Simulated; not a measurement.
# How λ of SrBi₃ changes with the meshes

SrBi₃, cubic, space group Pm3̄m (No. 221), with a = 4.984 Å. Computed with PBEsol. λ is the coupling constant of electrons and phonons, and the mesh of the coupling is the one on which the scattering of electrons was summed.

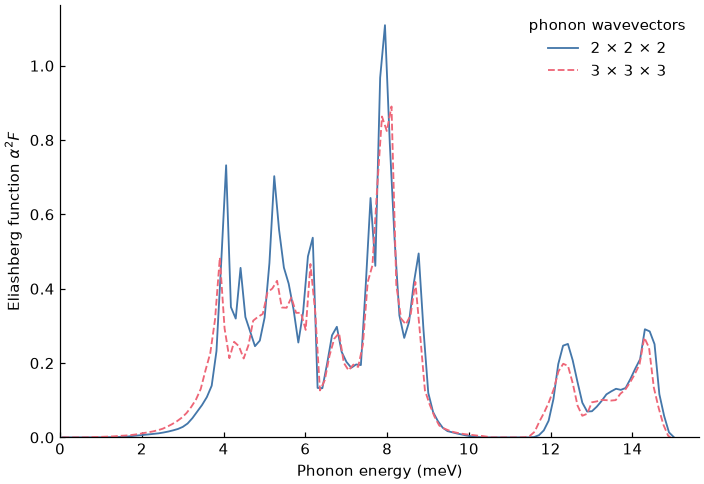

| phonon wavevectors | k-points | mesh of the coupling | λ | resistivity at 300 K (μΩ cm) |
| --- | --- | --- | --- | --- |
| 2 × 2 × 2 | 4 × 4 × 4 | 8 × 8 × 8 | 0.809 | 23.6 |
| 3 × 3 × 3 | 12 × 12 × 12 | 16 × 16 × 16 | 0.743 | 22.0 |

From the coarser to the finer set of meshes λ goes from 0.809 to 0.743, a change of 8.1 %. The meshes of electrons and phonons grow together, so the change belongs to both. Halving the mesh of the coupling within the last run changes λ by 11 %, so it is settled no better than that. How far the last value still is from that of endlessly fine meshes can't be read off these runs.

Spin–orbit coupling is left out; with Bi in the crystal it can change these values noticeably.

Measured cost of the runs behind these results (DFPT phonons and electron-phonon coupling, PBEsol, SrBi3, 4 atoms, cutoff 420 eV), all on 1 × NVIDIA GB200 (shared by up to 2 runs) with 16 threads of Arm Neoverse V2, shared host:

| k-mesh | q-mesh | dense mesh | wall time |
| --- | --- | --- | --- |
| 4×4×4 | 2×2×2 | 8×8×8 | 18 s |
| 12×12×12 | 3×3×3 | 16×16×16 | 59 s |
